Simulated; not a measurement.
# Ti interstitial in K₂TiF₆: how the atoms around it move

A Ti interstitial in K₂TiF₆, a crystal with space group P3̄m1: charge state +1, in a supercell of 55 atoms whose total spin moment was set to 1 μB. The atoms were relaxed with PBEsol.

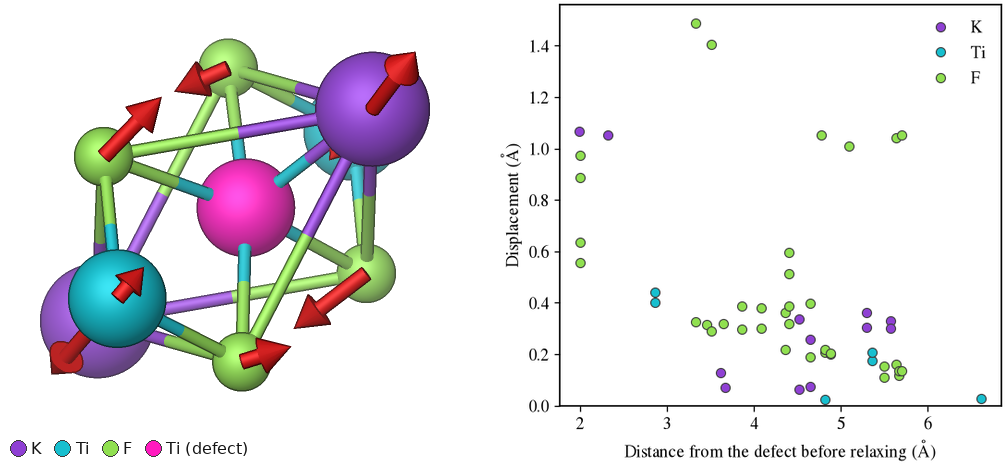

Left: the surroundings of the defect before relaxing, with arrows that show the displacements. Right: how far each other atom moves.

The nearest neighbours of the Ti atom are one K and four F. Their distance from it grows from 2.00 to 2.24 Å on average. They don't all do so alike: afterwards they lie between 1.99 and 3.18 Å away. Most of their motion is sideways. One K, two Ti and two F from farther out come as near as that, 2.06–3.19 Å away. Ti itself leaves the site's centre by 0.17 Å. The largest displacement of another atom is 1.49 Å; beyond 4.6 Å, half the shortest distance between a defect and its periodic image, no atom moves by more than 1.06 Å.

Measured cost: 16 min on 4 threads of Arm Neoverse V2, shared host (relaxation of atoms, PBEsol, spin-polarised, K12Ti7F36, 55 atoms, charge +1, k-mesh 1×1×1, cutoff 420 eV).
